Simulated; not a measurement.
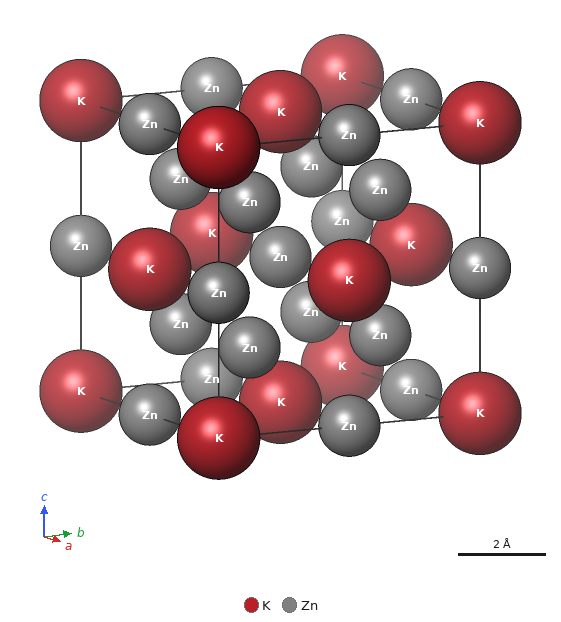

**Figure 1.** The structure as given in the input (spheres-only view of the cell 4 times as large as that of the calculation, set on its symmetry axes, seen at an oblique angle).

Geometry relaxation of KZn3 (part 1 of 2)

The run: geometry relaxation of KZn3 (4 atoms in the cell). Method and program: DFT PBE, scalar-relativistic, plane waves, PAW, no spin polarisation.

The structure derives from a Materials Project entry. It belongs to a series of runs on one base structure; here: Li replaced by K, relaxed.

Input file
```yaml
crystal:
  lattice:
    - [0.0, 3.3978308959, 3.3978308959]
    - [3.3978308959, 0.0, 3.3978308959]
    - [3.3978308959, 3.3978308959, 0.0]
  atoms:
    - { symbol: K, position: [0.0, 0.0, 0.0] }
    - { symbol: Zn, position: [0.25, 0.25, 0.25] }
    - { symbol: Zn, position: [0.75, 0.75, 0.75] }
    - { symbol: Zn, position: [0.5, 0.5, 0.5] }
basis:
  ecutwfc: 420
kpoints:
  mp_grid: { grid: [6, 6, 6] }
hamiltonian:
  xc: pbe
scf:
  occupations: { method: gaussian, width: 0.1 }
output:
  forces: true
  stress: true
  eigenvalues: true
relax:
  adjacent_minimum: "off"
  f_tol: 0.0325
  max_steps: 70
  cell: { stress_tol: 0.24 }
```

Hardware: 2 threads of AMD EPYC (Zen 3), 24 GiB of memory available, shared host.

Launch command:
```bash
dft run input.yaml --threads 2 --pin off --max-ram 5120MiB --backend cpu --events-out ev --progress --plain --runs-dir out
```

Log
```
Engine: dft, x86_64-unknown-linux-gnu
Pseudopotentials: kind: paw
Pseudopotential: K, paw, valence charge 9, recommended cutoff 420 eV (normal), K.paw
Pseudopotential: Zn, paw, valence charge 12, recommended cutoff 420 eV (normal), Zn.paw
Functional definition: PBE
  parameter kappa = 0.804
  parameter beta = 0.06672455060314922
  exchange = pbe_x(kappa = kappa, mu = beta*pi^2/3)
  correlation = pbe_c(beta = beta)
Crystal: 4 atoms, lattice volume = 78.458 Å³
Basis set: ecut = 420 eV, 1471 PW (Γ), exchange–correlation on 72×72×72 points (8 copies of the dense FFT grid, shifted against one another)
Bands: 27, of which v1, the nominal top of the filled ones, is band 23 counted from 1 (22 counted from 0)
Symmetry: 48 space group operations
Space group: Fm-3m (ITA 225), of the structure as read, at distance tolerance 4.3e-5 Å
k-points: 16 of 216
Non-local potential: K, projectors of the file, l = 0: 3, l = 1: 2, l = 2: 2
Non-local potential: Zn, projectors of the file, l = 0: 2, l = 1: 2, l = 2: 3, l = 3: 1
PAW form: soft (Blöchl's): semilocal exchange-correlation on the pseudo side does not see the compensation charge
PAW one-centre angular grid: K, 110 points (default); XC on 64 Gauss nodes
PAW one-centre angular grid: Zn, 590 points (default); XC on 64 Gauss nodes
Initial density: superposition of atomic densities (neutral atoms: chi_scale 0, normalization atom), corrected by the library's trained network
Initial wavefunctions: pseudopotential atomic-orbital guess
Functional: x = pbe(κ = 0.804, μ = 0.2195149727645171), c = pbe(β = 0.06672455060314922)
SCF iter   1: F=—  HF=-11493.554316 eV  |F-HF|=—  |Δ(HF+E_count)|=         —  Δρ=2.97e-3  dr2=9.88e-3  ethr=1.77e-3  ⟨swp⟩=6.2  Hψ=1853  notcnv=0
preconditioner: auto → Kerker (q_TF=auto, 2.487 Å⁻¹)  [metal: Δε(μ)=0.048 eV  Ē_g=10.342 eV  σ=0.100 eV  W_gap=0.26  n_scr=14 (ndim 8)  ℏωp=27.5 eV  f_vac=0.000  D(μ)=4.10/eV (n_scr^D=50)]
SCF iter   2: F=—  HF=-11493.550504 eV  |F-HF|=—  |Δ(HF+E_count)|=   3.81e-3  Δρ=1.86e-3  dr2=3.06e-3  ethr=2.20e-5  ⟨swp⟩=2.0  Hψ=810  notcnv=0
SCF iter   3: F=—  HF=-11493.549495 eV  |F-HF|=—  |Δ(HF+E_count)|=   1.01e-3  Δρ=8.75e-4  dr2=1.83e-3  ethr=6.79e-6  ⟨swp⟩=2.0  Hψ=669  notcnv=0
SCF iter   4: F=—  HF=-11493.548908 eV  |F-HF|=—  |Δ(HF+E_count)|=   5.88e-4  Δρ=4.66e-4  dr2=4.76e-4  ethr=4.06e-6  ⟨swp⟩=2.0  Hψ=652  notcnv=0
SCF iter   5: F=—  HF=-11493.548715 eV  |F-HF|=—  |Δ(HF+E_count)|=   1.92e-4  Δρ=2.33e-4  dr2=4.66e-5  ethr=1.06e-6  ⟨swp⟩=2.0  Hψ=755  notcnv=0
SCF iter   6: F=—  HF=-11493.548698 eV  |F-HF|=—  |Δ(HF+E_count)|=   1.69e-5  Δρ=8.59e-5  dr2=4.17e-6  ethr=1.04e-7  ⟨swp⟩=2.2  Hψ=580  notcnv=0
SCF iter   7: F=—  HF=-11493.548697 eV  |F-HF|=—  |Δ(HF+E_count)|=   1.12e-6  Δρ=2.52e-5  dr2=3.34e-7  ethr=9.26e-9  ⟨swp⟩=2.0  Hψ=719  notcnv=0
SCF iter   8: F=-11493.548697 eV  HF=-11493.548697 eV  |F-HF|=8.49e-9  |Δ(HF+E_count)|=   1.83e-7  Δρ=7.99e-6  dr2=2.98e-8  ethr=2.22e-10  ⟨swp⟩=6.5  Hψ=2122  notcnv=0
SCF 1 converged in 8 iterations: F = -11493.548697 eV  dr2 = 2.98e-8
  greatest PAW one-centre occupation: 0.988 electrons in one spin orbital (limit 2), on the K atom at site 0 (counted from 0), in its partial waves of l = 0
relax step   1: F+E_penalty+E_count = -11493.54869704 eV  Δ(F+E_penalty+E_count) = +0.000e0 eV  max|allowed force component| = 2.313e-17 eV/Å  Δτ_max = 0.0000 Å  P = +5.149 GPa  Ω = 78.458 Å³  (8 SCF iters, dr2 threshold 1.00e-7 eV, accepted)
Crystal: 4 atoms, lattice volume = 88.287 Å³
Basis set: ecut = 420 eV, 1759 PW (Γ), exchange–correlation on 72×72×72 points (8 copies of the dense FFT grid, shifted against one another)
Initial density: handed on by an earlier stage of this run
Initial wavefunctions: those handed on with the density
iter 1 solved again at ethr=1.03e-4 eV; its pass at ethr=3.10e-3 eV (dr2=4.62e-2 eV) is discarded
SCF iter   1: F=—  HF=-11493.741176 eV  |F-HF|=—  |Δ(HF+E_count)|=         —  Δρ=7.43e-3  dr2=4.82e-2  ethr=1.03e-4  ⟨swp⟩=1.2  Hψ=2612  notcnv=0
preconditioner: auto → Kerker (q_TF=auto, 2.438 Å⁻¹)  [metal: Δε(μ)=0.014 eV  Ē_g=10.156 eV  σ=0.100 eV  W_gap=0.08  n_scr=14 (ndim 8)  ℏωp=25.9 eV  f_vac=0.000  D(μ)=3.45/eV (n_scr^D=26)]
SCF iter   2: F=—  HF=-11493.729157 eV  |F-HF|=—  |Δ(HF+E_count)|=   1.20e-2  Δρ=2.34e-3  dr2=5.84e-3  ethr=1.03e-4  ⟨swp⟩=2.0  Hψ=724  notcnv=0
SCF iter   3: F=—  HF=-11493.726252 eV  |F-HF|=—  |Δ(HF+E_count)|=   2.91e-3  Δρ=1.85e-3  dr2=4.87e-3  ethr=1.30e-5  ⟨swp⟩=2.0  Hψ=801  notcnv=0
SCF iter   4: F=—  HF=-11493.724650 eV  |F-HF|=—  |Δ(HF+E_count)|=   1.60e-3  Δρ=6.86e-4  dr2=2.69e-4  ethr=1.08e-5  ⟨swp⟩=2.0  Hψ=717  notcnv=0
SCF iter   5: F=—  HF=-11493.724730 eV  |F-HF|=—  |Δ(HF+E_count)|=   7.94e-5  Δρ=1.20e-4  dr2=2.31e-5  ethr=5.98e-7  ⟨swp⟩=2.0  Hψ=720  notcnv=0
SCF iter   6: F=—  HF=-11493.724727 eV  |F-HF|=—  |Δ(HF+E_count)|=   2.47e-6  Δρ=1.06e-4  dr2=8.12e-6  ethr=5.13e-8  ⟨swp⟩=2.0  Hψ=770  notcnv=0
SCF iter   7: F=—  HF=-11493.724724 eV  |F-HF|=—  |Δ(HF+E_count)|=   3.56e-6  Δρ=5.25e-5  dr2=2.17e-6  ethr=1.80e-8  ⟨swp⟩=2.1  Hψ=741  notcnv=0
SCF iter   8: F=-11493.724723 eV  HF=-11493.724723 eV  |F-HF|=1.24e-7  |Δ(HF+E_count)|=   5.83e-7  Δρ=1.65e-5  dr2=3.57e-7  ethr=8.89e-10  ⟨swp⟩=5.9  Hψ=2450  notcnv=0
SCF 2 converged in 8 iterations: F = -11493.724723 eV  dr2 = 3.57e-7
relax step   2: F+E_penalty+E_count = -11493.72472285 eV  Δ(F+E_penalty+E_count) = -1.760e-1 eV  max|allowed force component| = 4.857e-17 eV/Å  Δτ_max = 0.0000 Å  P = +1.261 GPa  Ω = 88.287 Å³  energy of the carried Pulay correction = -3.035e-3 eV  (8 SCF iters, dr2 threshold 4.00e-7 eV, accepted)
Crystal: 4 atoms, lattice volume = 92.023 Å³
Basis set: ecut = 420 eV, 1807 PW (Γ), exchange–correlation on 72×72×72 points (8 copies of the dense FFT grid, shifted against one another)
iter 1 solved again at ethr=1.61e-5 eV; its pass at ethr=3.10e-3 eV (dr2=7.26e-3 eV) is discarded
SCF iter   1: F=—  HF=-11493.747766 eV  |F-HF|=—  |Δ(HF+E_count)|=         —  Δρ=2.45e-3  dr2=7.56e-3  ethr=1.61e-5  ⟨swp⟩=1.2  Hψ=2579  notcnv=0
preconditioner: auto → Kerker (q_TF=auto, 2.422 Å⁻¹)  [metal: Δε(μ)=0.040 eV  Ē_g=9.971 eV  σ=0.100 eV  W_gap=0.21  n_scr=14 (ndim 8)  ℏωp=25.4 eV  f_vac=0.000  D(μ)=2.87/eV (n_scr^D=14)]
SCF iter   2: F=—  HF=-11493.746017 eV  |F-HF|=—  |Δ(HF+E_count)|=   1.75e-3  Δρ=1.14e-3  dr2=1.59e-3  ethr=1.61e-5  ⟨swp⟩=2.0  Hψ=673  notcnv=0
SCF iter   3: F=—  HF=-11493.745540 eV  |F-HF|=—  |Δ(HF+E_count)|=   4.77e-4  Δρ=7.49e-4  dr2=1.06e-3  ethr=3.54e-6  ⟨swp⟩=2.0  Hψ=673  notcnv=0
SCF iter   4: F=—  HF=-11493.745220 eV  |F-HF|=—  |Δ(HF+E_count)|=   3.20e-4  Δρ=2.64e-4  dr2=5.46e-5  ethr=2.35e-6  ⟨swp⟩=2.0  Hψ=724  notcnv=0
SCF iter   5: F=—  HF=-11493.745238 eV  |F-HF|=—  |Δ(HF+E_count)|=   1.81e-5  Δρ=6.53e-5  dr2=8.29e-6  ethr=1.21e-7  ⟨swp⟩=2.0  Hψ=695  notcnv=0
SCF iter   6: F=—  HF=-11493.745237 eV  |F-HF|=—  |Δ(HF+E_count)|=   1.64e-6  Δρ=5.73e-5  dr2=2.84e-6  ethr=1.84e-8  ⟨swp⟩=2.0  Hψ=776  notcnv=0
SCF iter   7: F=—  HF=-11493.745235 eV  |F-HF|=—  |Δ(HF+E_count)|=   1.24e-6  Δρ=3.03e-5  dr2=5.07e-7  ethr=6.32e-9  ⟨swp⟩=2.0  Hψ=776  notcnv=0
SCF iter   8: F=-11493.745235 eV  HF=-11493.745235 eV  |F-HF|=1.17e-8  |Δ(HF+E_count)|=   7.83e-8  Δρ=8.91e-6  dr2=6.44e-8  ethr=8.89e-10  ⟨swp⟩=5.9  Hψ=1969  notcnv=0
SCF 3 converged in 8 iterations: F = -11493.745235 eV  dr2 = 6.44e-8
relax step   3: F+E_penalty+E_count = -11493.74523523 eV  Δ(F+E_penalty+E_count) = -2.051e-2 eV  max|allowed force component| = 9.252e-17 eV/Å  Δτ_max = 0.0000 Å  P = +0.617 GPa  Ω = 92.023 Å³  energy of the carried Pulay correction = -4.097e-3 eV  (8 SCF iters, dr2 threshold 4.00e-7 eV, accepted)
Crystal: 4 atoms, lattice volume = 95.908 Å³
Basis set: ecut = 420 eV, 1893 PW (Γ), exchange–correlation on 72×72×72 points (8 copies of the dense FFT grid, shifted against one another)
iter 1 solved again at ethr=1.41e-5 eV; its pass at ethr=3.10e-3 eV (dr2=6.37e-3 eV) is discarded
SCF iter   1: F=—  HF=-11493.753705 eV  |F-HF|=—  |Δ(HF+E_count)|=         —  Δρ=2.23e-3  dr2=6.48e-3  ethr=1.41e-5  ⟨swp⟩=1.1  Hψ=2561  notcnv=0
preconditioner: auto → none  [insulator: Δε(μ)=0.107 eV  Ē_g=9.868 eV  σ=0.100 eV  W_gap=0.52  n_scr=14 (ndim 8)  ℏωp=24.9 eV  f_vac=0.000  D(μ)=2.08/eV (n_scr^D=14)  ε∞_Penn≈7.3]
SCF iter   2: F=—  HF=-11493.752083 eV  |F-HF|=—  |Δ(HF+E_count)|=   1.62e-3  Δρ=1.54e-3  dr2=9.70e-4  ethr=1.41e-5  ⟨swp⟩=2.1  Hψ=746  notcnv=0
SCF iter   3: F=—  HF=-11493.751504 eV  |F-HF|=—  |Δ(HF+E_count)|=   5.79e-4  Δρ=3.43e-4  dr2=1.55e-4  ethr=2.16e-6  ⟨swp⟩=2.0  Hψ=723  notcnv=0
SCF iter   4: F=—  HF=-11493.751482 eV  |F-HF|=—  |Δ(HF+E_count)|=   2.12e-5  Δρ=1.18e-4  dr2=9.34e-6  ethr=3.45e-7  ⟨swp⟩=2.0  Hψ=711  notcnv=0
SCF iter   5: F=—  HF=-11493.751484 eV  |F-HF|=—  |Δ(HF+E_count)|=   2.00e-6  Δρ=7.37e-5  dr2=3.03e-6  ethr=2.08e-8  ⟨swp⟩=2.0  Hψ=728  notcnv=0
SCF iter   6: F=-11493.751484 eV  HF=-11493.751484 eV  |F-HF|=1.26e-8  |Δ(HF+E_count)|=   3.68e-7  Δρ=2.13e-5  dr2=2.10e-7  ethr=8.89e-10  ⟨swp⟩=4.2  Hψ=2242  notcnv=0
SCF 4 converged in 6 iterations: F = -11493.751484 eV  dr2 = 2.10e-7
relax step   4: F+E_penalty+E_count = -11493.75148397 eV  Δ(F+E_penalty+E_count) = -6.249e-3 eV  max|allowed force component| = 1.180e-16 eV/Å  Δτ_max = 0.0000 Å  P = -0.027 GPa  Ω = 95.908 Å³  energy of the carried Pulay correction = -5.153e-3 eV  (6 SCF iters, dr2 threshold 4.00e-7 eV, accepted)
Initial wavefunctions: pseudopotential atomic-orbital guess (no wavefunctions were taken with the density)
iter 1 solved again at ethr=1.92e-6 eV; its pass at ethr=3.10e-3 eV (dr2=8.66e-4 eV) is discarded
SCF iter   1: F=—  HF=-11493.736100 eV  |F-HF|=—  |Δ(HF+E_count)|=         —  Δρ=1.62e-3  dr2=6.74e-5  ethr=1.92e-6  ⟨swp⟩=2.1  Hψ=2718  notcnv=0
preconditioner: auto → none  [insulator: Δε(μ)=0.109 eV  Ē_g=9.821 eV  σ=0.100 eV  W_gap=0.53  n_scr=14 (ndim 8)  ℏωp=24.9 eV  f_vac=0.000  D(μ)=2.12/eV (n_scr^D=14)  ε∞_Penn≈7.4]
SCF iter   2: F=—  HF=-11493.752126 eV  |F-HF|=—  |Δ(HF+E_count)|=   1.60e-2  Δρ=8.11e-4  dr2=1.52e-5  ethr=1.50e-7  ⟨swp⟩=2.0  Hψ=778  notcnv=0
SCF iter   3: F=—  HF=-11493.757175 eV  |F-HF|=—  |Δ(HF+E_count)|=   5.05e-3  Δρ=1.45e-4  dr2=3.46e-6  ethr=3.39e-8  ⟨swp⟩=2.0  Hψ=776  notcnv=0
SCF iter   4: F=—  HF=-11493.757282 eV  |F-HF|=—  |Δ(HF+E_count)|=   1.07e-4  Δρ=4.86e-5  dr2=4.87e-7  ethr=7.69e-9  ⟨swp⟩=2.0  Hψ=727  notcnv=0
SCF iter   5: F=—  HF=-11493.757294 eV  |F-HF|=—  |Δ(HF+E_count)|=   1.20e-5  Δρ=1.05e-5  dr2=1.56e-8  ethr=1.08e-9  ⟨swp⟩=2.0  Hψ=708  notcnv=0
SCF iter   6: F=-11493.757294 eV  HF=-11493.757294 eV  |F-HF|=1.25e-8  |Δ(HF+E_count)|=   6.76e-7  Δρ=1.57e-6  dr2=4.83e-10  ethr=2.05e-12  ⟨swp⟩=3.1  Hψ=1934  notcnv=0
SCF 5 converged in 6 iterations: F = -11493.757294 eV  dr2 = 4.83e-10
relax step   5: F+E_penalty+E_count = -11493.75729442 eV  Δ(F+E_penalty+E_count) = -5.810e-3 eV  max|allowed force component| = 1.128e-16 eV/Å  Δτ_max = 0.0000 Å  P = +0.032 GPa  Ω = 95.908 Å³  stress off target by 3.24e-2 GPa  SCF on the basis re-selected at this cell (its energy is not comparable with the rows above)  (6 SCF iters)
```

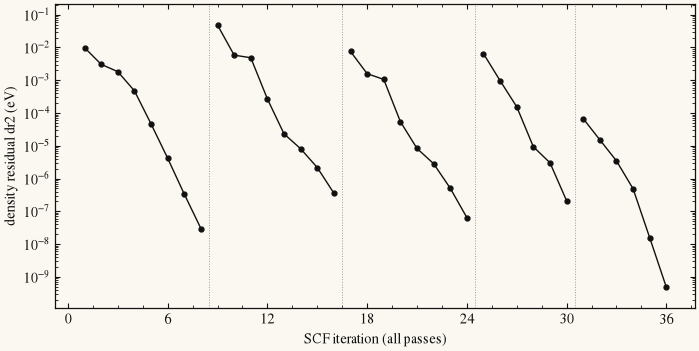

**Figure 2.** Convergence of the self-consistent field: density residual dr2 against the SCF iteration. The dotted lines part the SCF passes of the relaxation: geometry steps, rejected trials and re-solves on a re-selected basis. The 5 passes take 6 to 8 iterations each, 36 in all.

Cost: the PBE cell relaxation behind this (4 atoms in its input) took 5.2 s of wall time on 2 threads of AMD EPYC 7B13 (Zen 3). The machine was shared, so the time is rough. The program was a development build.
